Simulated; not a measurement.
# Charge state +1 of B_i (void) in Al2O3 (R-3c)

One charge state (+1) of a interstitial in Al2O3 (R-3c), run in a cell of 80 host atoms with 1 B put in.

Calculated with an electronic-structure code; plane-wave PAW DFT, PBEsol; relaxation and single points of a defect supercell at fixed charge in a uniform background.

**1. Set-up**

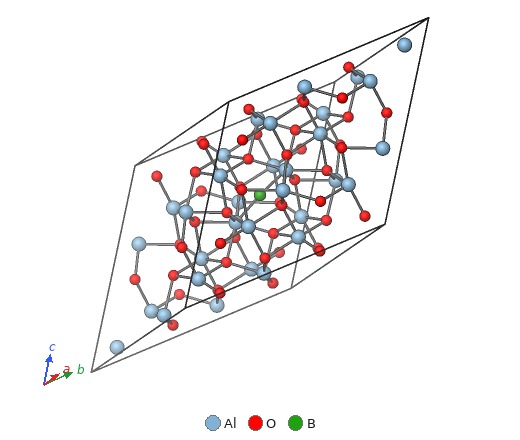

The starting structure, seen from a free direction (aluminium light blue, oxygen red, boron green). Bonds to atoms that aren't drawn are left out.

The cell holds 81 atoms: 32 Al, 48 O and 1 B. Its edges and angles: a = 10.278 Å, b = 10.278 Å, c = 10.278 Å, α = 55.3°, β = 55.3°, γ = 55.3°. It derives from Al2O3 (space group R-3c). Nearest the centre at fractional (0.495, 0.496, 0.009): B81 at 0.00 Å, Al63 at 1.93 Å, Al12 at 1.93 Å, O47 at 1.93 Å, O10 at 1.93 Å, O59 at 1.98 Å, O28 at 1.98 Å, O75 at 2.04 Å. The cell carries charge +1.

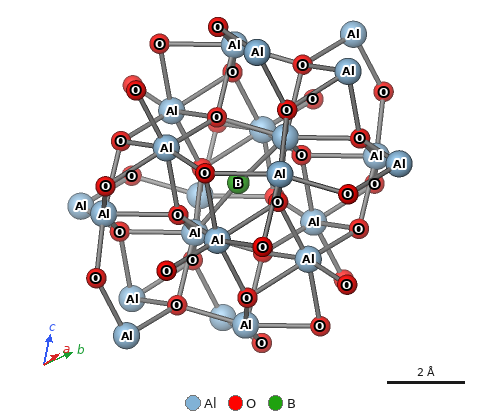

The atoms within 5 Å of the centre.

Structure file:

```xyz
81
Lattice="4.7733 2.7559 8.6752 -4.7733 2.7559 8.6752 0.0000 -5.5117 8.6752" Properties=species:S:1:pos:R:3 pbc="T T T"
Al    0.0000    0.0000    8.4317
Al    0.0000    0.0000   11.0876
Al    0.0000    0.0000    1.9253
Al    0.0000    0.0000    4.5811
O     0.9268   -1.3779    5.4220
O     1.6567    0.1137    7.5908
O    -1.6567   -0.1137    5.4220
O     0.7299    1.4916    5.4220
O    -0.7299   -1.4916    7.5908
O    -0.9268    1.3779    7.5908
Al    0.0000   -2.7559   12.7694
Al    0.0000   -2.7559   15.4252
Al    0.0000   -2.7559    6.2629
Al    0.0000   -2.7559    8.9188
O     0.9268   -4.1338    9.7597
O     1.6567   -2.6422   11.9285
O    -1.6567   -2.8696    9.7597
O     0.7299   -1.2642    9.7597
O    -0.7299   -4.2475   11.9285
O    -0.9268   -1.3779   11.9285
Al   -2.3867    1.3779   12.7694
Al   -2.3867    1.3779   15.4252
Al   -2.3867    1.3779    6.2629
Al   -2.3867    1.3779    8.9188
O    -1.4598    0.0000    9.7597
O    -0.7299    1.4916   11.9285
O    -4.0434    1.2642    9.7597
O    -1.6567    2.8696    9.7597
O    -3.1166   -0.1137   11.9285
O    -3.3135    2.7559   11.9285
Al   -2.3867   -1.3779   17.1070
Al   -2.3867   -1.3779   19.7628
Al   -2.3867   -1.3779   10.6005
Al   -2.3867   -1.3779   13.2564
O    -1.4598   -2.7559   14.0973
O    -0.7299   -1.2642   16.2661
O    -4.0434   -1.4916   14.0973
O    -1.6567    0.1137   14.0973
O    -3.1166   -2.8696   16.2661
O    -3.3135    0.0000   16.2661
Al    2.3867    1.3779   12.7694
Al    2.3867    1.3779   15.4252
Al    2.3867    1.3779    6.2629
Al    2.3867    1.3779    8.9188
O     3.3135    0.0000    9.7597
O     4.0434    1.4916   11.9285
O     0.7299    1.2642    9.7597
O     3.1166    2.8696    9.7597
O     1.6567   -0.1137   11.9285
O     1.4598    2.7559   11.9285
Al    2.3867   -1.3779   17.1070
Al    2.3867   -1.3779   19.7628
Al    2.3867   -1.3779   10.6005
Al    2.3867   -1.3779   13.2564
O     3.3135   -2.7559   14.0973
O     4.0434   -1.2642   16.2661
O     0.7299   -1.4916   14.0973
O     3.1166    0.1137   14.0973
O     1.6567   -2.8696   16.2661
O     1.4598    0.0000   16.2661
Al    0.0000    2.7559   17.1070
Al    0.0000    2.7559   19.7628
Al    0.0000    2.7559   10.6005
Al    0.0000    2.7559   13.2564
O     0.9268    1.3779   14.0973
O     1.6567    2.8696   16.2661
O    -1.6567    2.6422   14.0973
O     0.7299    4.2475   14.0973
O    -0.7299    1.2642   16.2661
O    -0.9268    4.1338   16.2661
Al    0.0000    0.0000   21.4446
Al    0.0000    0.0000   24.1004
Al    0.0000    0.0000   14.9382
Al    0.0000    0.0000   17.5940
O     0.9268   -1.3779   18.4349
O     1.6567    0.1137   20.6037
O    -1.6567   -0.1137   18.4349
O     0.7299    1.4916   18.4349
O    -0.7299   -1.4916   20.6037
O    -0.9268    1.3779   20.6037
B    -0.0052    2.6795    8.6753
```

Screening for the image-charge correction: ε∞ = (3.29, 3.29, 3.26), ε0 = (9.66, 9.66, 11.75), from a response run on this crystal (DFPT, PBEsol) at that run's own cell.

The cell's shortest repeat is 9.5 Å.

**2. Relaxation, PBEsol**

Each atom starts 0.05 Å or so off its site in a random direction. Forces are taken at one point at (¼, ¼, ¼). The cell holds 1 electron fewer than the neutral one, with a uniform background that keeps it neutral on the whole.

The input, qp1.relax/input.yaml:

```yaml
crystal:
  lattice:
    - [2.38665266, 1.37793456, 4.33762254]
    - [-2.38665266, 1.37793456, 4.33762254]
    - [0.0, -2.75586912, 4.33762254]
  atoms:
    - { symbol: Al, position: [0.6479532, 0.6479532, 0.6479532] }
    - { symbol: Al, position: [0.8520468, 0.8520468, 0.8520468] }
    - { symbol: Al, position: [0.1479532, 0.1479532, 0.1479532] }
    - { symbol: Al, position: [0.3520468, 0.3520468, 0.3520468] }
    - { symbol: O, position: [0.44416831, 0.05583169, 0.75] }
    - { symbol: O, position: [0.94416831, 0.25, 0.55583169] }
    - { symbol: O, position: [0.05583169, 0.75, 0.44416831] }
    - { symbol: O, position: [0.75, 0.44416831, 0.05583169] }
    - { symbol: O, position: [0.25, 0.55583169, 0.94416831] }
    - { symbol: O, position: [0.55583169, 0.94416831, 0.25] }
  supercell: [2, 2, 2]
  defects:
    - { interstitial: { symbol: B, position: [0.494839, 0.495925, 0.009237] } }
total_charge: 1
basis:
  ecutwfc: 420
  xc_grid: 2
hamiltonian:
  xc: pbesol
  pseudopotentials: { kind: paw, paw: { folder: soft_1 }, xc_functional: pbe }
kpoints:
  mp_grid: { grid: [1, 1, 1], shift: [0.25, 0.25, 0.25] }
scf:
  occupations: { method: fixed }
  max_iter: 60
output:
  forces: true
  charged_corrections: { epsilon: [3.29, 3.29, 3.26], static_epsilon: [9.66, 9.66, 11.75] }
relax:
  f_tol: 0.02
  max_steps: 80
  random_displacement: { amplitude: 0.05, seed: 5884 }
checkpoint:
  write: "../qp1.relax.run"
  compress: false
  write_wavefunctions: true
  write_every: 100000
```

Started as:

```sh
$ dft run input.yaml --threads 4 --pin off --max-ram 7536MiB --backend cpu --events-out ev --progress --plain --runs-dir out
```

Numbers of over 12 decimals in the logs are rounded to 6 here.

What it wrote:

```text
[... repeated set-up lines and file paths are left out, and long positions are rounded to six places ...]
Engine: dft, aarch64-unknown-linux-gnu
Pseudopotentials: kind: paw
Pseudopotential: Al, paw, valence charge 3, recommended cutoff 420 eV (normal), soft_1/Al.paw
Pseudopotential: O, paw, valence charge 6, recommended cutoff 420 eV (normal), soft_1/O.paw
Pseudopotential: B, paw, valence charge 3, recommended cutoff 420 eV (normal), soft_1/B.paw
Functional definition: PBEsol
  exchange = pbesol_x
  correlation = pbesol_c
Crystal: 81 atoms, lattice volume = 684.717 Å³
Basis set: ecut = 420 eV, 13355 PW (Γ), exchange–correlation on 144×144×144 points (8 copies of the dense FFT grid, shifted against one another)
Bands: 274, of which v1, the nominal top of the filled ones, is band 193 counted from 1 (192 counted from 0)
Symmetry: 1 space group operations
k-points: 1
Non-local potential: Al, projectors of the file, l = 0: 2, l = 1: 2, l = 2: 1
Non-local potential: O, projectors of the file, l = 0: 2, l = 1: 2, l = 2: 1
Non-local potential: B, projectors of the file, l = 0: 2, l = 1: 2, l = 2: 1
PAW form: soft (Blöchl's): semilocal exchange-correlation on the pseudo side does not see the compensation charge
PAW frozen core: Al, regenerated for the run's functional, and the local potential with it (the file was generated under x = pbe(κ = 0.804, μ = 0.219515), c = pbe(β = 0.066725))
PAW frozen core: O, regenerated for the run's functional, and the local potential with it (the file was generated under x = pbe(κ = 0.804, μ = 0.219515), c = pbe(β = 0.066725))
PAW frozen core: B, regenerated for the run's functional, and the local potential with it (the file was generated under x = pbe(κ = 0.804, μ = 0.219515), c = pbe(β = 0.066725))
PAW one-centre angular grid: Al, 110 points (default); XC on 64 Gauss nodes
PAW one-centre angular grid: O, 110 points (default); XC on 64 Gauss nodes
PAW one-centre angular grid: B, 110 points (default); XC on 64 Gauss nodes
Initial density: superposition of atomic densities (chi_scale 0.1, normalization cell, long waves kept (reshape's long-wave potential 0.18 eV rms))
Initial wavefunctions: pseudopotential atomic-orbital guess
Functional: x = pbesol(κ = 0.804, μ = 0.123457), c = pbesol(β = 0.046)
SCF iter   1: F=—  HF=-44010.540449 eV  |F-HF|=—  |Δ(HF+E_count)|=         —  Δρ=1.22e-1  dr2=9.75e1  ethr=3.10e-3  ⟨swp⟩=4.0  Hψ=843  notcnv=0  defer=79
preconditioner: auto → Resta (q_TF=auto, 2.480 Å⁻¹)  ε∞=3.4  [insulator: Δε(μ)=1.518 eV  Ē_g=18.185 eV  n_scr=174 (ndim 8)  ℏωp=27.9 eV  f_vac=0.000  ε∞_Penn≈3.4]
SCF iter   2: F=—  HF=-43984.034181 eV  |F-HF|=—  |Δ(HF+E_count)|=    2.65e1  Δρ=4.28e-2  dr2=6.96e0  ethr=3.10e-3  ⟨swp⟩=3.0  Hψ=480  notcnv=0  defer=78
SCF iter   3: F=—  HF=-43982.525702 eV  |F-HF|=—  |Δ(HF+E_count)|=    1.51e0  Δρ=2.22e-2  dr2=2.20e0  ethr=1.80e-3  ⟨swp⟩=2.0  Hψ=202  notcnv=0  defer=78
SCF iter   4: F=—  HF=-43982.580367 eV  |F-HF|=—  |Δ(HF+E_count)|=   5.47e-2  Δρ=2.00e-2  dr2=3.25e0  ethr=5.69e-4  ⟨swp⟩=3.0  Hψ=432  notcnv=0  defer=79
SCF iter   5: F=—  HF=-43982.150241 eV  |F-HF|=—  |Δ(HF+E_count)|=   4.30e-1  Δρ=2.00e-3  dr2=2.08e-2  ethr=5.69e-4  ⟨swp⟩=3.0  Hψ=347  notcnv=0  defer=79
SCF iter   6: F=—  HF=-43982.154359 eV  |F-HF|=—  |Δ(HF+E_count)|=   4.12e-3  Δρ=7.80e-4  dr2=3.12e-3  ethr=5.39e-6  ⟨swp⟩=3.0  Hψ=394  notcnv=0  defer=79
SCF iter   7: F=—  HF=-43982.154552 eV  |F-HF|=—  |Δ(HF+E_count)|=   1.94e-4  Δρ=2.34e-4  dr2=3.47e-4  ethr=8.09e-7  ⟨swp⟩=2.0  Hψ=477  notcnv=0  defer=79
SCF iter   8: F=—  HF=-43982.154706 eV  |F-HF|=—  |Δ(HF+E_count)|=   1.54e-4  Δρ=1.26e-4  dr2=9.60e-5  ethr=8.98e-8  ⟨swp⟩=2.0  Hψ=390  notcnv=0  defer=79
SCF iter   9: F=—  HF=-43982.154723 eV  |F-HF|=—  |Δ(HF+E_count)|=   1.65e-5  Δρ=5.34e-5  dr2=1.70e-5  ethr=2.49e-8  ⟨swp⟩=2.0  Hψ=390  notcnv=0  defer=79
SCF iter  10: F=-43982.154722 eV  HF=-43982.154722 eV  |F-HF|=3.75e-7  |Δ(HF+E_count)|=   5.18e-7  Δρ=1.59e-5  dr2=1.35e-6  ethr=2.59e-9  ⟨swp⟩=4.0  Hψ=775  notcnv=0
SCF 1 converged in 10 iterations: F = -43982.154722 eV  dr2 = 1.35e-6
  greatest PAW one-centre occupation: 0.864 electrons in one spin orbital (limit 2), on the O atom at site 27 (counted from 0), in its partial waves of l = 0
relax step   1: F+E_penalty+E_count = -43982.15472165 eV  Δ(F+E_penalty+E_count) = +0.000e0 eV  max|allowed force component| = 6.030e0 eV/Å  Δτ_max = 0.0000 Å  (10 SCF iters, dr2 threshold 1.00e-5 eV, accepted)
[... the SCF cycles and remarks between the steps are left out from here to the last step ...]
relax step   2: F+E_penalty+E_count = -43984.39293801 eV  Δ(F+E_penalty+E_count) = -2.238e0 eV  max|allowed force component| = 3.244e0 eV/Å  Δτ_max = 0.0652 Å  (7 SCF iters, dr2 threshold 1.00e-4 eV, accepted)
relax step   3: F+E_penalty+E_count = -43986.15646543 eV  Δ(F+E_penalty+E_count) = -1.764e0 eV  max|allowed force component| = 2.467e0 eV/Å  Δτ_max = 0.2000 Å  (7 SCF iters, dr2 threshold 1.00e-4 eV, accepted)
relax step   4: F+E_penalty+E_count = -43986.86018245 eV  Δ(F+E_penalty+E_count) = -7.037e-1 eV  max|allowed force component| = 9.400e-1 eV/Å  Δτ_max = 0.1912 Å  (6 SCF iters, dr2 threshold 1.00e-4 eV, accepted)
relax step   5: F+E_penalty+E_count = -43987.30154157 eV  Δ(F+E_penalty+E_count) = -4.414e-1 eV  max|allowed force component| = 1.452e0 eV/Å  Δτ_max = 0.2000 Å  (6 SCF iters, dr2 threshold 1.00e-4 eV, accepted)
relax step   6: F+E_penalty+E_count = -43987.76636474 eV  Δ(F+E_penalty+E_count) = -4.648e-1 eV  max|allowed force component| = 8.003e-1 eV/Å  Δτ_max = 0.2000 Å  (6 SCF iters, dr2 threshold 1.00e-4 eV, accepted)
relax step   7: F+E_penalty+E_count = -43988.01597789 eV  Δ(F+E_penalty+E_count) = -2.496e-1 eV  max|allowed force component| = 7.419e-1 eV/Å  Δτ_max = 0.1928 Å  (6 SCF iters, dr2 threshold 1.00e-4 eV, accepted)
relax step   8: F+E_penalty+E_count = -43988.02658174 eV  Δ(F+E_penalty+E_count) = -1.060e-2 eV  max|allowed force component| = 1.990e0 eV/Å  Δτ_max = 0.2000 Å  (6 SCF iters, dr2 threshold 1.00e-4 eV, accepted)
relax step   9: F+E_penalty+E_count = -43988.23963943 eV  Δ(F+E_penalty+E_count) = -2.131e-1 eV  max|allowed force component| = 3.729e-1 eV/Å  Δτ_max = 0.0747 Å  (5 SCF iters, dr2 threshold 1.00e-4 eV, accepted)
relax step  10: F+E_penalty+E_count = -43988.20154892 eV  Δ(F+E_penalty+E_count) = +3.809e-2 eV  max|allowed force component| = 6.719e-1 eV/Å  Δτ_max = 0.0971 Å  (6 SCF iters, dr2 threshold 8.69e-6 eV, rejected (line search))
relax step  11: F+E_penalty+E_count = -43988.28933205 eV  Δ(F+E_penalty+E_count) = -4.969e-2 eV  max|allowed force component| = 1.295e-1 eV/Å  Δτ_max = 0.0486 Å  (7 SCF iters, accepted)
relax step  12: F+E_penalty+E_count = -43988.29270836 eV  Δ(F+E_penalty+E_count) = -3.376e-3 eV  max|allowed force component| = 5.264e-2 eV/Å  Δτ_max = 0.0157 Å  (5 SCF iters, dr2 threshold 1.05e-6 eV, accepted)
relax step  13: F+E_penalty+E_count = -43988.29305630 eV  Δ(F+E_penalty+E_count) = -3.479e-4 eV  max|allowed force component| = 3.959e-2 eV/Å  Δτ_max = 0.0071 Å  (5 SCF iters, accepted)
SCF iter   1: F=—  HF=-43988.292896 eV  |F-HF|=—  |Δ(HF+E_count)|=         —  Δρ=1.58e-4  dr2=1.51e-4  ethr=4.21e-7  ⟨swp⟩=4.0  Hψ=536  notcnv=0  defer=79
SCF iter   2: F=—  HF=-43988.292857 eV  |F-HF|=—  |Δ(HF+E_count)|=   3.89e-5  Δρ=7.79e-5  dr2=3.81e-5  ethr=3.92e-8  ⟨swp⟩=2.0  Hψ=283  notcnv=0  defer=76
SCF iter   3: F=—  HF=-43988.293324 eV  |F-HF|=—  |Δ(HF+E_count)|=   4.67e-4  Δρ=2.43e-5  dr2=2.93e-6  ethr=9.86e-9  ⟨swp⟩=2.0  Hψ=391  notcnv=0  defer=76
SCF iter   4: F=—  HF=-43988.293323 eV  |F-HF|=—  |Δ(HF+E_count)|=   6.77e-7  Δρ=6.70e-6  dr2=2.73e-7  ethr=7.59e-10  ⟨swp⟩=2.0  Hψ=391  notcnv=0  defer=76
SCF iter   5: F=-43988.293323 eV  HF=-43988.293323 eV  |F-HF|=1.16e-8  |Δ(HF+E_count)|=   5.01e-8  Δρ=1.75e-6  dr2=1.82e-8  ethr=2.59e-11  ⟨swp⟩=4.0  Hψ=737  notcnv=0
SCF 14 converged in 5 iterations: F = -43988.293323 eV  dr2 = 1.82e-8
relax step  14: F+E_penalty+E_count = -43988.29332278 eV  Δ(F+E_penalty+E_count) = -2.665e-4 eV  max|allowed force component| = 8.343e-3 eV/Å  Δτ_max = 0.0026 Å  (5 SCF iters, accepted)
NSCF: frozen V_eff on 1 k-points
the band table was solved once a step of the walk had ended and its energy, with any forces and stress, was formed, with the checks that follow a solve (1437 applications of the Hamiltonian). They found nothing against the state; [...]
SCF converged after 5 iterations
Free energy (F): -43988.293323 eV
Harris-Foulkes:  -43988.293323 eV  (|F-HF|=1.16e-8)
Internal energy: -43988.293323 eV  (E = F + TS)
E sigma→0 (E₀):  -43988.293323 eV
Fermi energy:    11.012108 eV
--- Per-component energies (eV) ---
  E_band       = 489.117248
  E_kinetic    = 9145.111709
  E_local      = -15762.717684  (includes V_loc(G=0)·N_el)
  E_nonlocal   = 2838.468799
  E_hartree    = 5972.563966
  E_xc         = -4707.686289
  E_vxc        = -5446.392340  (∫ρ·V_xc dr)
  E_paw        = -22255.833939  (= ΣΔE_a)
  E_vpaw       = -2230.521258  (= ΣTr[D̂ρ^β])
  E_aug_tail   = 0.038012  (compensation charges beyond the density's cutoff)
  E_ewald      = -19220.558877
  E_core_change = 2.320981  (= ΣΔE_core)
  E_smearing   = -0.000000  (= −TS)
  E_closure    = 0.000000  (closes the sum)
  E_deformation_potential = 18.756915  (in the stress; not in F)
  Σ components = -43988.293323   (vs F -43988.293323, Δ=0.00e0)
--- Forces (eV/Å), atoms counted from 1 ---
  atom   1  Al    -0.00277019    -0.00002136    -0.00124923
  atom   2  Al     0.00151363     0.00256150     0.00061563
  [... 7 atoms left out ...]
  atom  10  O      0.00060530     0.00197388    -0.00105867
  [... 1 atom left out ...]
  atom  12  Al     0.00013521    -0.00033424    -0.00017922
  [... 15 atoms left out ...]
  atom  28  O     -0.00085742     0.00075173    -0.00086584
  [... 7 atoms left out ...]
  atom  36  O     -0.00221170    -0.00050957     0.00110025
  [... 10 atoms left out ...]
  atom  47  O      0.00029760     0.00834233    -0.00313100
  [... 11 atoms left out ...]
  atom  59  O     -0.00275069    -0.00253631    -0.00078682
  [... 3 atoms left out ...]
  atom  63  Al     0.00031947     0.00122245     0.00188985
  [... 11 atoms left out ...]
  atom  75  O     -0.00031330    -0.00145655     0.00110184
  [... 5 atoms left out ...]
  atom  81  B      0.00502257    -0.00226869     0.00114353
  max |Σ_I F_I| component: 2.40e-5 eV/Å
--- Charged-cell corrections in eV (Makov–Payne, q = +1.000 e, ε = [9.660, 9.660, 11.750]) ---
  F (periodic)     = -43988.293323  (uncorrected; the corrections below are reported, never added to it)
  E_corr1          = +0.228800  (monopole, q²α_M/2ε̄L, of the cell on which ε is isotropic)
  F Makov-Payne    = -43988.064523  (F + E_corr1; no measured alignment; for a localised charge, not one spread in a band: unchecked)
  no potential alignment in this run, which stands beside a crystal: run the host's input off dft write-host-input, and read the two finished runs by dft place-levels (neither reads a slab, a wire or a sheet, whose cell leaves a vacuum)
--- Band table (eV) ---
  k-point 0: bands = ["-12.0833", "-11.2837", "-10.8720", "-10.6546", [... 266 left out ...] "20.6419", "20.6756", "20.7132", "20.7637"]
--- Relaxed structure (14 steps of the walk, 13 accepted, 0 SCFs on fresh bases) ---
  F+E_penalty+E_count = -43988.29332278 eV   max|allowed force component| = 8.343e-3 eV/Å
  atoms:
    - { symbol: Al, position: [0.322514, 0.297857, 0.347849] }
    - { symbol: Al, position: [0.424812, 0.428043, 0.424364] }
    [... 7 atoms left out ...]
    - { symbol: O, position: [0.321572, 0.459997, 0.124113] }
    [... 1 atom left out ...]
    - { symbol: Al, position: [0.422540, 0.430678, 0.913642] }
    [... 15 atoms left out ...]
    - { symbol: O, position: [0.358221, 0.752179, 0.022325] }
    [... 7 atoms left out ...]
    - { symbol: O, position: [0.471852, 0.627760, 0.774755] }
    [... 10 atoms left out ...]
    - { symbol: O, position: [0.526644, 0.326804, 0.252475] }
    [... 11 atoms left out ...]
    - { symbol: O, position: [0.612707, 0.304886, 0.985074] }
    [... 3 atoms left out ...]
    - { symbol: Al, position: [0.575882, 0.602837, 0.037410] }
    [... 11 atoms left out ...]
    - { symbol: O, position: [0.747395, 0.543870, 0.845761] }
    [... 5 atoms left out ...]
    - { symbol: B, position: [0.504865, 0.430325, 0.088003] }
```

Run time: 1.9 min. Hardware: 4 threads of Arm Neoverse V1, shared host; peak memory 1.4 GiB.

The steps of the relaxation:

| step | energy less that of the first step (eV) | largest force component (eV/Å) |
| --- | --- | --- |
| 1 | 0.0000 | 6.0302 |
| 2 | -2.2382 | 3.2444 |
| 3 | -4.0017 | 2.4665 |
| 4 | -4.7055 | 0.9400 |
| 5 | -5.1468 | 1.4517 |
| 6 | -5.6116 | 0.8003 |
| 7 | -5.8613 | 0.7419 |
| 8 | -5.8719 | 1.9902 |
| 9 | -6.0849 | 0.3729 |
| 10 | -6.0468 | 0.6719 |
| 11 | -6.1346 | 0.1295 |
| 12 | -6.1380 | 0.0526 |
| 13 | -6.1383 | 0.0396 |
| 14 | -6.1386 | 0.0083 |

Relaxation step 10 was tried and not accepted.

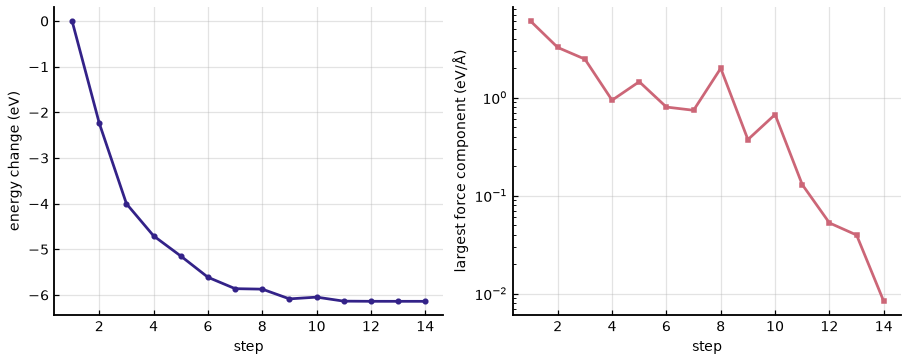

Energy and largest force along the relaxation.

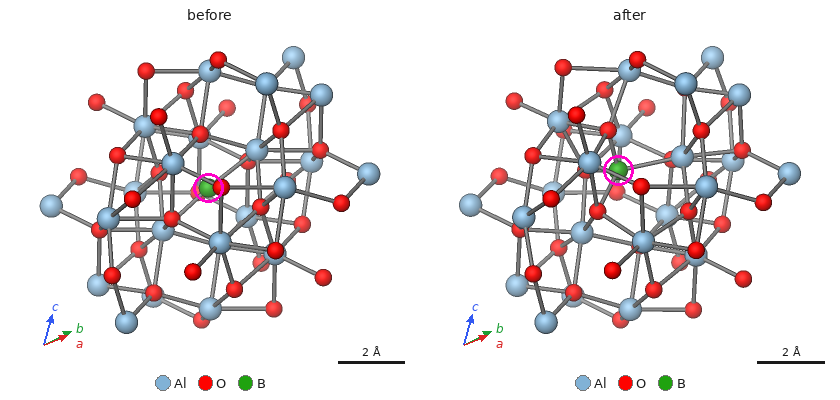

Before and after: the atoms that start within 5 Å of the centre. B81, which moves most, is ringed if it is among them.

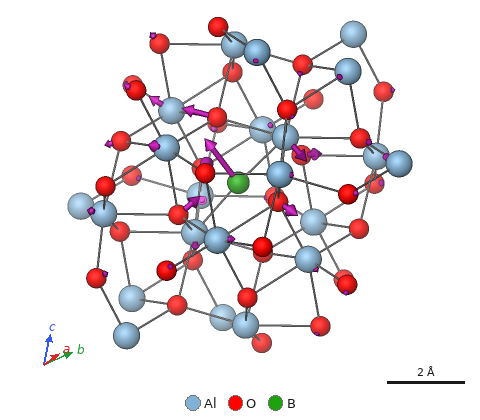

Displacements in the relaxation from the typed sites near the centre, exaggerated, the mean shift taken out; the longest in the cell stands for 0.72 Å.

The atoms that moved most (Å, from the sites as typed, ahead of the random displacement, the mean shift of all atoms taken out):

| atom | dx | dy | dz | length |
| --- | --- | --- | --- | --- |
| B81 | 0.360 | -0.586 | 0.204 | 0.717 |
| O47 | 0.223 | -0.303 | -0.163 | 0.409 |
| O10 | 0.265 | 0.093 | 0.269 | 0.389 |
| Al63 | -0.130 | 0.287 | -0.047 | 0.319 |
| O59 | -0.189 | -0.030 | 0.243 | 0.309 |
| O75 | 0.043 | 0.276 | 0.107 | 0.299 |
| O28 | -0.225 | 0.069 | 0.070 | 0.246 |
| Al1 | 0.116 | -0.206 | -0.029 | 0.239 |

The largest force component ends at 0.0083 eV/Å, within the tolerance of 0.02 eV/Å. The energy fell by 6.14 eV, counted from the randomly displaced start.

Neighbours of B81 at the end:

| atom | distance (Å) |
| --- | --- |
| O47 | 1.468 |
| O10 | 1.568 |
| O59 | 1.613 |
| Al63 | 1.985 |
| Al1 | 2.361 |
| Al44 | 2.367 |
| Al12 | 2.375 |
| O28 | 2.572 |
| O75 | 2.592 |

Among the atoms that came to bonding distance: O47–B81 1.47 Å (from 1.93).

(Continued in part 2 of 2.)

[Logs are printed without paths, hosts, clocks, repeated set-up lines and the standing remarks that a program may print on its own settings, such as how far it seeks lower states.]

[Hosts, paths, dates, database ids (printed as entryN), source tags and the programs' standing remarks are cut or masked in the printed files.]

[A defect's name tells the site on which it was built; relaxed atoms can leave that site.]

[For some hosts the program warned that the k-mesh of the response run may be too coarse for force constants and the static dielectric constant; such warnings are not shown here.]
